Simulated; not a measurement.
# Run report: C$_{3}$H$_{3}$B, single-point calculation

The run: single-point calculation of C$_{3}$H$_{3}$B. Method and program: RKS r2SCAN-D4/def2-TZVPP.

The geometry comes from this level: PBE0-D4/def2-TZVP.

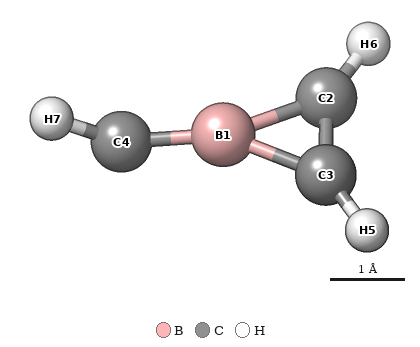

**Figure 1.** The input geometry (ball-and-stick view, seen at a tilt; atoms are numbered from 1 in the order of the input). Bond lengths as drawn: B–C 1.38 to 1.54 Å, C–C 1.29 Å and C–H 1.08 Å.

Input file:
```yaml
crystal:
  periodic: [false, false, false]
  atoms:
    - {symbol: B, position_ang: [0.269693, -0.342576, -0.056971]}
    - {symbol: C, position_ang: [-0.412423, 0.743293, 0.787630]}
    - {symbol: C, position_ang: [-0.800041, 0.689772, -0.441285]}
    - {symbol: C, position_ang: [0.985982, -1.514626, -0.231644]}
    - {symbol: H, position_ang: [-1.428022, 1.080678, -1.225875]}
    - {symbol: H, position_ang: [-0.487304, 1.210539, 1.756557]}
    - {symbol: H, position_ang: [1.945214, -1.916645, -0.516517]}
basis:
  gaussian: {orbitals: def2-TZVPP}
hamiltonian: {xc: r2scan, dispersion: d4}
```

Run on 2 threads of Intel Xeon @ 2.50GHz, 150 GiB of memory available, shared host.

Launch command:
```bash
dft run in.yaml --threads 2 --pin off --events-out ev --progress --plain --max-ram 4352MiB
```

Output:
```
Functional definition: r2SCAN
  name "r2SCAN"
  cite "Furness, Kaplan, Ning, Perdew & Sun, J. Phys. Chem. Lett. 11, 8208 (2020) doi:10.1021/acs.jpclett.0c02405"
  cite "Furness, Kaplan, Ning, Perdew & Sun, J. Phys. Chem. Lett. 11, 9248 (2020) doi:10.1021/acs.jpclett.0c03077"
  parent r2scan
  parameter k0 = 0.174
  parameter k1 = 0.065
  parameter a1 = 4.9479
  exchange = r2scan_x(k0 = k0, k1 = k1, a1 = a1)
  correlation = r2scan_c
886 factors; their error is unknown
mean field evaluation 1: about -3822.3883 eV, gradient 5.4e1 eV
mean field evaluation 2: about -3819.5293 eV, gradient 6.3e1 eV
mean field evaluation 4: about -3829.7162 eV, gradient 9.1e0 eV
mean field evaluation 8: about -3829.9673 eV, gradient 4.8e-1 eV
mean field evaluation 16: about -3829.9676 eV, gradient 4.3e-5 eV
mean field -3829.96757238 eV, -140.7487122398 hartree, gradient 4.3e-5 eV, S^2 0.000000; 0 other end points of the search recorded, 0 dependent functions left out
reference -3829.96758337 eV, -140.7487126435 hartree; 13, 13 occupied and 153, 153 virtual orbitals, 886 factors
Total energy: -3829.99345089 eV, -140.7496632573 hartree
```

Key numbers:

- outcome: converged
- total energy: −3829.9935 eV
- mean-field energy: −3829.9676 eV
- dispersion energy: −0.0259 eV
- SCF solution under orbital rotations: stable
- wall time: 4.3 s (CPU time 7 s)
- peak memory: 0.35 GiB
